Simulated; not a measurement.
# How the smearing shapes the phonons of CaTl (Pm-3m)

Does CaTl (Pm-3m) have a Kohn anomaly or a soft branch that a wide smearing hides?

Method: DFT PBEsol, scalar-relativistic, plane waves, PAW.

## (1) Starting point

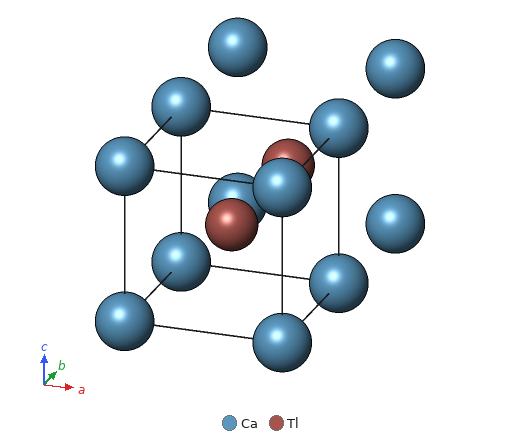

Start, viewed from a free direction; calcium blue, thallium brown. 1×2×1 cells are drawn. Some periodic images of atoms are drawn too.

## (2) Relaxing cell and atoms

The structure is brought to rest under this functional.

input.yaml

```yaml
crystal:
  lattice:
    - [3.847, 0.0, 0.0]
    - [0.0, 3.847, 0.0]
    - [0.0, 0.0, 3.847]
  atoms:
    - { symbol: Ca, position: [0.0, 0.0, 0.0] }
    - { symbol: Tl, position: [0.5, 0.5, 0.5] }
kpoints:
  mp_grid: { grid: [8, 8, 8] }
hamiltonian:
  xc: pbesol
scf:
  occupations: { method: gaussian, width: 0.1 }
output:
  forces: true
  stress: true
  eigenvalues: true
  write_density: true
  write_potential: true
  elf: true
  volumetric_format: npy
relax:
  adjacent_minimum: "off"
  f_tol: 0.005
  max_steps: 80
  cell: { stress_tol: 0.05 }
```

On the command line:

```console
> dft run input.yaml --threads 4 --pin off --max-ram 8192MiB --backend cpu --events-out ev --progress --plain --runs-dir out
```

Numbers of over 12 decimals in the logs are rounded to 6 here.

What it wrote:

```text
[the first part of the log is left out]
  E_xc         = -364.618507
  E_vxc        = -312.776294  (∫ρ·V_xc dr)
  E_paw        = -10855.179216  (= ΣΔE_a)
  E_vpaw       = -340.038674  (= ΣTr[D̂ρ^β])
  E_aug_tail   = 0.000028  (compensation charges beyond the density's cutoff)
  E_ewald      = -1829.657895
  E_core_change = 0.157059  (= ΣΔE_core)
  E_smearing   = -0.011063  (= −TS)
  E_closure    = 0.000000  (closes the sum)
  Σ components = -13090.406062   (vs F -13090.406062, Δ=0.00e0)
--- Forces (eV/Å), atoms counted from 1 ---
  atom   1  Ca     0.00000000    -0.00000000     0.00000000
  atom   2  Tl     0.00000000    -0.00000000     0.00000000
  max |Σ_I F_I| component: 1.73e-29 eV/Å
--- Stress (GPa, compression-positive) ---
        0.004807       0.000000      -0.000000
        0.000000       0.004807      -0.000000
       -0.000000      -0.000000       0.004807
  P = ⅓ Tr σ = 0.0048 GPa (0.048 kbar)
--- Band table (eV; the first three rows and the last of 35) ---
  k-point 0: bands = ["-31.8227", "-12.8870", "-12.8870", "-12.8870", "-2.1704", "-2.1704", "-1.9591", "-1.9591", "-1.9591", "0.9044", "10.7134", "10.7134", "12.4715", "12.4715", "12.4715", "13.5273"]
  k-point 1: bands = ["-31.8217", "-12.9041", "-12.8859", "-12.8859", "-2.1665", "-2.1374", "-1.9682", "-1.9682", "-1.9572", "1.0701", "9.9896", "10.7437", "12.0857", "12.0857", "12.1749", "13.5192"]
  k-point 2: bands = ["-31.8192", "-12.9452", "-12.8832", "-12.8832", "-2.1569", "-2.0590", "-1.9901", "-1.9901", "-1.9525", "1.5474", "8.2832", "10.8211", "11.5716", "11.5716", "12.6257", "13.4997"]
  k-point 34: bands = ["-31.8023", "-12.9718", "-12.9718", "-12.9718", "-2.1053", "-2.1053", "-2.1053", "-1.7837", "-1.7837", "5.1486", "7.9711", "7.9711", "7.9711", "13.3154", "13.3154", "13.3154"]
--- Relaxed structure (3 steps of the walk, 3 accepted, 1 SCFs on fresh bases) ---
  F+E_penalty+E_count = -13090.40606151 eV   max|allowed force component| = 8.357e-30 eV/Å   (the final SCF, on the basis selected at the relaxed cell)
  cell:  # Å, volume = 55.9115 Å³
    - [3.823846, 0, 0]
    - [0, 3.823846, 0]
    - [0, 0, 3.823846]
  atoms:
    - { symbol: Ca, position: [0, 0, 0] }
    - { symbol: Tl, position: [0.500000, 0.500000, 0.500000] }
```

It took 2.6 s on 4 threads of Arm Neoverse V1, shared host; peak memory 0.29 GiB; 9.2 s of CPU time.

Step by step:

```csv
step,energy less that of the first step (eV),largest force component (eV/Å),pressure (GPa),volume (Å³)
1,0.0000,0.0000,-0.61,56.93
2,-0.0020,0.0000,-0.12,56.10
3,-0.0021,0.0000,0.01,55.91
4,-0.0020,0.0000,0.00,55.91
```

The log counts 1 steps on a newly chosen plane-wave basis, not all of them marked here; energy and pressure can jump at such steps.

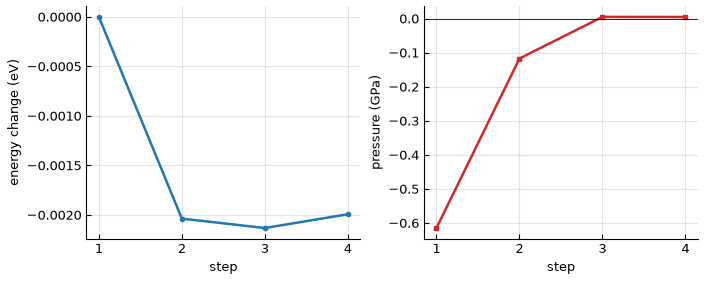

Energy and pressure along the relaxation.

```csv
"conventional cell, symmetrised",before,after,change
a (Å),3.847,3.824,-0.6 %
b (Å),3.847,3.824,-0.6 %
c (Å),3.847,3.824,-0.6 %
volume (Å³/atom),28.47,27.96,-1.8 %
```

Final coordinates:

```xyz
2
Lattice="3.8238 0.0000 0.0000 0.0000 3.8238 0.0000 0.0000 0.0000 3.8238" Properties=species:S:1:pos:R:3 pbc="T T T"
Ca    0.0000    0.0000    0.0000
Tl    1.9119    1.9119    1.9119
```

This step gave:

```yaml
pressure: 0.004807 GPa
volume_per_atom: 27.96 Å³
metallic_on_mesh: yes
gap_on_the_k_mesh: 0 eV
```

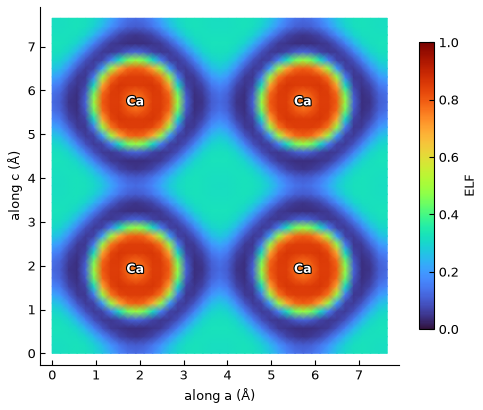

ELF in the ac plane at fractional y = 0.000, with atoms of Ca within 0.2 Å of it. It is the smooth field of the valence electrons, not physical close to the nuclei. The map starts off the cell's origin, so that atoms lie inside it.

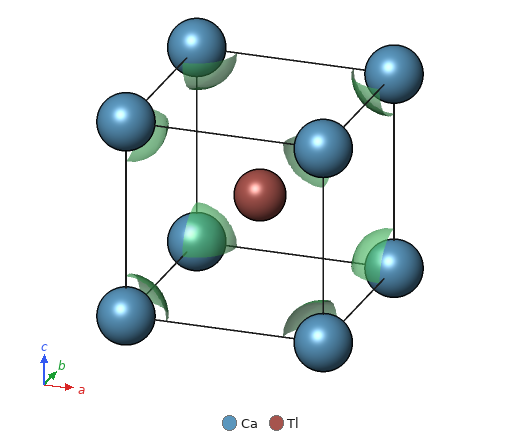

Surface of ELF = 0.78.

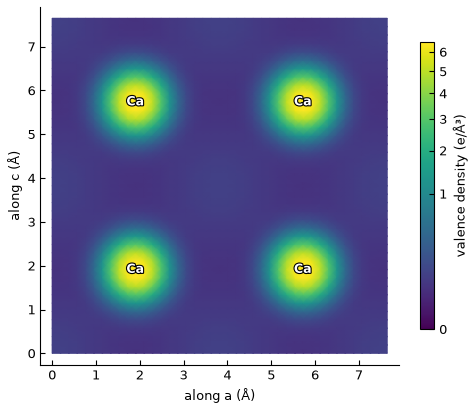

Valence density in the ac plane at fractional y = 0.000, with atoms of Ca within 0.2 Å of it. It is the smooth field of the valence electrons, not physical close to the nuclei. The map starts off the cell's origin, so that atoms lie inside it. The colour scale is stretched toward low values.

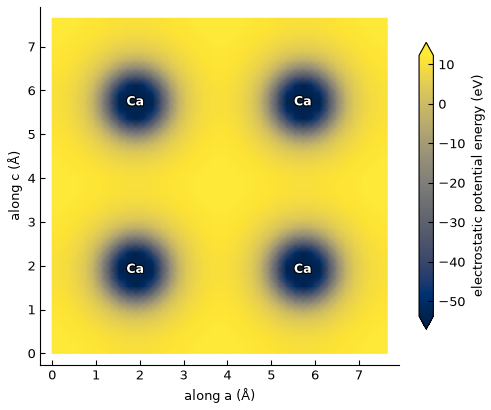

Electrostatic potential energy in the ac plane at fractional y = 0.000, with atoms of Ca within 0.2 Å of it. With pseudopotentials it is smooth inside the atoms' cores, unlike the true potential. The map starts off the cell's origin, so that atoms lie inside it.

The largest force is now zero by symmetry and the largest stress component 0.0048 GPa, small enough for phonons.

## (3) Wavevectors along a line: Fermi–Dirac smearing of 0.1 eV

The smearing blurs the Fermi surface that screens the phonons; a Fermi–Dirac width is an electronic temperature.

input.yaml

```yaml
crystal:
  lattice:
    - [3.8238457922, 0.0, 0.0]
    - [0.0, 3.8238457922, 0.0]
    - [0.0, 0.0, 3.8238457922]
  atoms:
    - { symbol: Ca, position: [0.0, 0.0, 0.0] }
    - { symbol: Tl, position: [0.5, 0.5, 0.5] }
kpoints:
  mp_grid: { grid: [12, 12, 12] }
hamiltonian:
  xc: pbesol
scf:
  occupations: { method: fermi_dirac, width: 0.1 }
output:
  eigenvalues: true
phonons:
  method: dfpt
  qpoints:
    - [0, 0, 0]
    - [0.0, 0.083333333, 0.0]
    - [0.0, 0.166666667, 0.0]
    - [0.0, 0.25, 0.0]
    - [0.0, 0.333333333, 0.0]
    - [0.0, 0.416666667, 0.0]
    - [0.0, 0.5, 0.0]
```

What it wrote:

```text
The run solves and reports these wavevectors of phonons.qpoints, in the list's order, at another value: [0.0, 0.083333333, 0.0] as [0.0, 0.083333, 0.0], [0.0, 0.166666667, 0.0] as [0.0, 0.166667, 0.0], [0.0, 0.333333333, 0.0] as [0.0, 0.333333, 0.0], [0.0, 0.416666667, 0.0] as [0.0, 0.416667, 0.0].
[...]
Crystal: 2 atoms, lattice volume = 55.911 Å³
Basis set: ecut = 420 eV, 1045 PW (Γ), exchange–correlation on 54×54×54 points (8 copies of the dense FFT grid, shifted against one another)
Bands: 16, of which v1, the nominal top of the filled ones, is band 12 counted from 1 (11 counted from 0)
Symmetry: 48 space group operations
k-points: 84 of 1728
[...]
SCF iter   1: F=—  HF=-13090.430120 eV  |F-HF|=—  |Δ(HF+E_count)|=         —  Δρ=2.92e-3  dr2=5.90e-3  ethr=1.77e-3  ⟨swp⟩=6.3  Hψ=7685  notcnv=0
[...]
SCF iter   9: F=-13090.428313 eV  HF=-13090.428313 eV  |F-HF|=0.00e0  |Δ(HF+E_count)|=  1.46e-11  Δρ=3.95e-8  dr2=1.80e-12  ethr=1.00e-12  ⟨swp⟩=5.0  Hψ=5070  notcnv=0
SCF 1 converged in 9 iterations: F = -13090.428313 eV  dr2 = 1.80e-12
[...]
NSCF: frozen V_eff on 84 k-points
[...]
DFPT response loops at q = (0, 0, 0) (fractional): preconditioner auto → Kerker (q_TF=auto, 2.353 Å⁻¹) (partly filled bands, converged f_vac=0.000); β = 1.00, the filter's whole step (`scf.mixing.beta` (0.50) is not read by the response loops under this deck's `scf.mixing.preconditioner`; to damp them name `kerker` or `kerker_dos`, under which they read `scf.mixing.beta`, and type it under 1.00, their step now; both keys bind the ground state too); Broyden in place of MSR1
[...]
SCF converged after 9 iterations
Free energy (F): -13090.428313 eV
[...]
Internal energy: -13090.390774 eV  (E = F + TS)
E sigma→0 (E₀):  -13090.409544 eV
Entropy (-TS):   -0.037539 eV (-18.769 meV/atom)
Fermi energy:    9.385423 eV
[...]
--- Band table (eV; the first three rows and the last of 84) ---
  k-point 0: bands = [... 8 lower, -1.9634, 0.9033, 10.7148, 10.7148, 12.4705, 12.4705, 12.4705, 13.5281]
  k-point 1: bands = [... 8 lower, -1.9625, 0.9772, 10.4023, 10.7286, 12.2280, 12.2632, 12.2632, 13.5244]
  k-point 2: bands = [... 8 lower, -1.9601, 1.1959, 9.4595, 10.7673, 11.9030, 11.9030, 12.2429, 13.5143]
  k-point 83: bands = [... 8 lower, -1.7882, 5.1466, 7.9705, 7.9705, 7.9705, 13.3158, 13.3158, 13.3158]
--- Phonons (Γ-DFPT): 2 representative perturbations + reference (Σ response iterations 6) ---
  ASR residual: 2.399e-4 → 0.000e0 eV/Å²; symmetrization residual: 4.308e-7 eV/Å²
  ASR residual per site (eV/Å²): 2.40e-4 9.95e-6
  Γ frequencies (cm⁻¹): 0.00 0.00 0.00 133.86 133.86 133.86
  non-analytic LO–TO correction: not included (Born effective charges unavailable; polar crystals: no LO–TO splitting at Γ)
--- Phonons (arbitrary-q DFPT): 7 explicit q-points ---
  q = [0, 0, 0] (of the zone-centre solve; hermiticity 3.90e-7, symmetrization 1.44e-11): -0.00 0.00 0.00 133.86 133.86 133.86
  q = [0, 0.083333, 0] (4 solved perturbations in 1848 linear systems a pass and spin channel, the states on 588 of 1728 k-point pairs; hermiticity 2.50e-6, symmetrization 3.07e-11): 14.98 14.98 18.74 133.57 133.57 136.29
[...]
sum rule: each row above includes the acoustic sum rule's correction from the zone centre's row sums; it moved no ω² by more than (1.28 cm⁻¹)²
```

It took 3.8 min on 4 threads; peak memory 1.4 GiB.

Each wavevector solved by linear response. Table of frequency by |q| along the line:

```csv
|q| along the line (Å⁻¹),mode 1 (cm⁻¹),mode 2 (cm⁻¹),mode 3 (cm⁻¹),mode 4 = mode 5 (cm⁻¹),mode 6 (cm⁻¹)
0.000,0,0,0,134,134
0.137,15.0,15.0,18.7,134,136
0.274,28.7,28.7,35.3,133,142
0.411,40.2,40.2,47.8,132,151
0.548,48.9,48.9,54.9,130,159
0.685,54.2,54.2,56.5,129,168
0.822,54.8,55.8,55.8,129,171
```

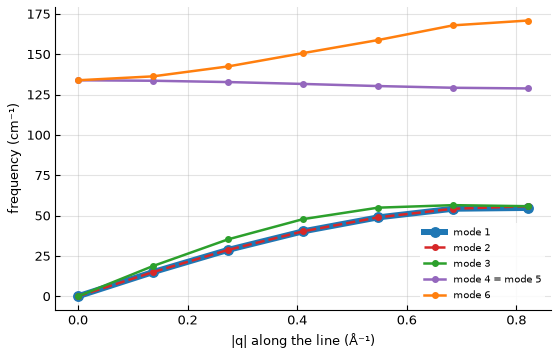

Frequency against |q| along the line.

## (4) Phonons along a line: Fermi–Dirac smearing of 0.25 eV

The smearing blurs the Fermi surface that screens the phonons; a Fermi–Dirac width is an electronic temperature.

input.yaml: that of step 3 with these lines changed.

```diff
@@ -13,3 +13,3 @@
 scf:
-  occupations: { method: fermi_dirac, width: 0.1 }
+  occupations: { method: fermi_dirac, width: 0.25 }
 output:
```

Wider smearing eases the sum over k-points of a metal but moves the result away from its zero-temperature value.

What it wrote:

```text
band count auto-derived: 17 (N_el = 23.0; filled up to band 12; 16 by the electrons, moments and atoms)
[...]
Crystal: 2 atoms, lattice volume = 55.911 Å³
Basis set: ecut = 420 eV, 1045 PW (Γ), exchange–correlation on 54×54×54 points (8 copies of the dense FFT grid, shifted against one another)
Bands: 17, of which v1, the nominal top of the filled ones, is band 12 counted from 1 (11 counted from 0)
Symmetry: 48 space group operations
k-points: 84 of 1728
[...]
SCF iter   1: F=—  HF=-13090.519646 eV  |F-HF|=—  |Δ(HF+E_count)|=         —  Δρ=2.81e-3  dr2=4.88e-3  ethr=1.77e-3  ⟨swp⟩=6.2  Hψ=7840  notcnv=0
[...]
SCF iter   9: F=-13090.518439 eV  HF=-13090.518439 eV  |F-HF|=5.46e-12  |Δ(HF+E_count)|=  1.46e-11  Δρ=3.50e-8  dr2=1.41e-12  ethr=1.00e-12  ⟨swp⟩=4.9  Hψ=4801  notcnv=0
SCF 1 converged in 9 iterations: F = -13090.518439 eV  dr2 = 1.41e-12
[...]
SCF converged after 9 iterations
Free energy (F): -13090.518439 eV
[...]
Internal energy: -13090.304933 eV  (E = F + TS)
E sigma→0 (E₀):  -13090.411686 eV
Entropy (-TS):   -0.213507 eV (-106.753 meV/atom)
Fermi energy:    9.375503 eV
[...]
--- Band table (eV; the first three rows and the last of 84) ---
  k-point 0: bands = [... 8 lower, -1.9668, 0.9005, 10.7228, 10.7228, 12.4691, 12.4691, 12.4691, 13.5437, ... 1 higher]
  k-point 1: bands = [... 8 lower, -1.9660, 0.9745, 10.4076, 10.7366, 12.2300, 12.2648, 12.2648, 13.5400, ... 1 higher]
  k-point 2: bands = [... 8 lower, -1.9636, 1.1932, 9.4612, 10.7755, 11.9071, 11.9071, 12.2493, 13.5299, ... 1 higher]
  k-point 83: bands = [... 8 lower, -1.7921, 5.1417, 7.9714, 7.9714, 7.9714, 13.3181, 13.3181, 13.3181, ... 1 higher]
[...]
ASR residual: 1.042e-3 → 0.000e0 eV/Å²; symmetrization residual: 1.981e-6 eV/Å²
  ASR residual per site (eV/Å²): 1.04e-3 2.18e-5
  Γ frequencies (cm⁻¹): 0.00 0.00 0.00 133.14 133.14 133.14
[...]
--- Phonons (arbitrary-q DFPT): 7 explicit q-points ---
[...]
```

Elapsed: 4.3 min, on 4 threads; peak memory 1.4 GiB.

Each wavevector solved by linear response. The frequency by |q| along the line:

```csv
|q| along the line (Å⁻¹),mode 1 = mode 2 (cm⁻¹),mode 3 (cm⁻¹),mode 4 = mode 5 (cm⁻¹),mode 6 (cm⁻¹)
0.000,0,0,133,133
0.137,14.7,18.7,133,136
0.274,28.2,35.0,132,142
0.411,39.7,47.2,130,150
0.548,48.3,54.4,129,158
0.685,53.8,57.4,128,165
0.822,55.6,58.0,127,168
```

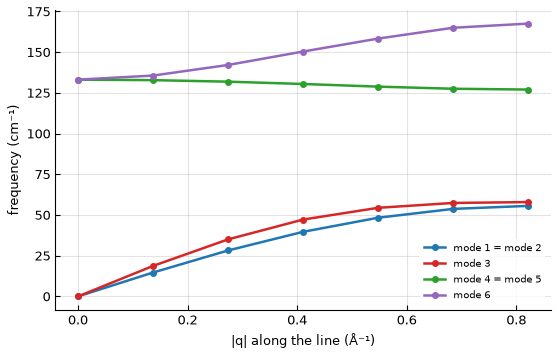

Frequency, plotted against |q| along the line.

Against step 3 (now smearing width 0.25 eV), the free energy moves by -45.1 meV an atom.

## (5) Phonons along a line: Fermi–Dirac smearing of 0.04 eV

Each wavevector is solved by itself, so no interpolation smooths a dip of the branch.

input.yaml: that of step 4 with these lines changed.

```diff
@@ -13,3 +13,3 @@
 scf:
-  occupations: { method: fermi_dirac, width: 0.25 }
+  occupations: { method: fermi_dirac, width: 0.04 }
 output:
```

Narrower smearing comes nearer the zero-temperature value but asks more of the mesh.

What it wrote:

```text
[...]
Crystal: 2 atoms, lattice volume = 55.911 Å³
Basis set: ecut = 420 eV, 1045 PW (Γ), exchange–correlation on 54×54×54 points (8 copies of the dense FFT grid, shifted against one another)
Bands: 16, of which v1, the nominal top of the filled ones, is band 12 counted from 1 (11 counted from 0)
Symmetry: 48 space group operations
k-points: 84 of 1728
[...]
SCF iter   1: F=—  HF=-13090.413471 eV  |F-HF|=—  |Δ(HF+E_count)|=         —  Δρ=2.95e-3  dr2=6.10e-3  ethr=1.77e-3  ⟨swp⟩=6.7  Hψ=7892  notcnv=0
[...]
SCF iter   9: F=-13090.411569 eV  HF=-13090.411569 eV  |F-HF|=0.00e0  |Δ(HF+E_count)|=  9.09e-12  Δρ=4.16e-8  dr2=1.38e-12  ethr=1.00e-12  ⟨swp⟩=5.8  Hψ=5549  notcnv=0
SCF 1 converged in 9 iterations: F = -13090.411569 eV  dr2 = 1.38e-12
[...]
SCF converged after 9 iterations
Free energy (F): -13090.411569 eV
[...]
Internal energy: -13090.404950 eV  (E = F + TS)
E sigma→0 (E₀):  -13090.408260 eV
Entropy (-TS):   -0.006620 eV (-3.310 meV/atom)
Fermi energy:    9.396843 eV
[...]
--- Band table (eV; the first three rows and the last of 84) ---
  k-point 0: bands = [... 8 lower, -1.9619, 0.9042, 10.7139, 10.7139, 12.4711, 12.4711, 12.4711, 13.5260]
  k-point 1: bands = [... 8 lower, -1.9611, 0.9781, 10.4019, 10.7277, 12.2281, 12.2633, 12.2633, 13.5223]
  k-point 2: bands = [... 8 lower, -1.9587, 1.1968, 9.4596, 10.7664, 11.9027, 11.9027, 12.2424, 13.5122]
  k-point 83: bands = [... 8 lower, -1.7866, 5.1480, 7.9706, 7.9706, 7.9706, 13.3159, 13.3159, 13.3159]
[...]
ASR residual: 8.380e-5 → 0.000e0 eV/Å²; symmetrization residual: 1.365e-6 eV/Å²
  ASR residual per site (eV/Å²): 8.38e-5 7.13e-6
  Γ frequencies (cm⁻¹): 0.00 0.00 0.00 134.82 134.82 134.82
[...]
--- Phonons (arbitrary-q DFPT): 7 explicit q-points ---
[...]
```

Wall time 3.4 min (4 threads); peak memory 1.4 GiB.

(Part 1 of 2 ends here.)

[Logs are printed without paths, hosts, clocks, repeated set-up lines and the standing remarks that a program may print on its own settings, such as how far it seeks lower states.]

[Hosts, paths, dates, database ids (printed as entryN), source tags and the programs' standing remarks are cut or masked in the printed files.]
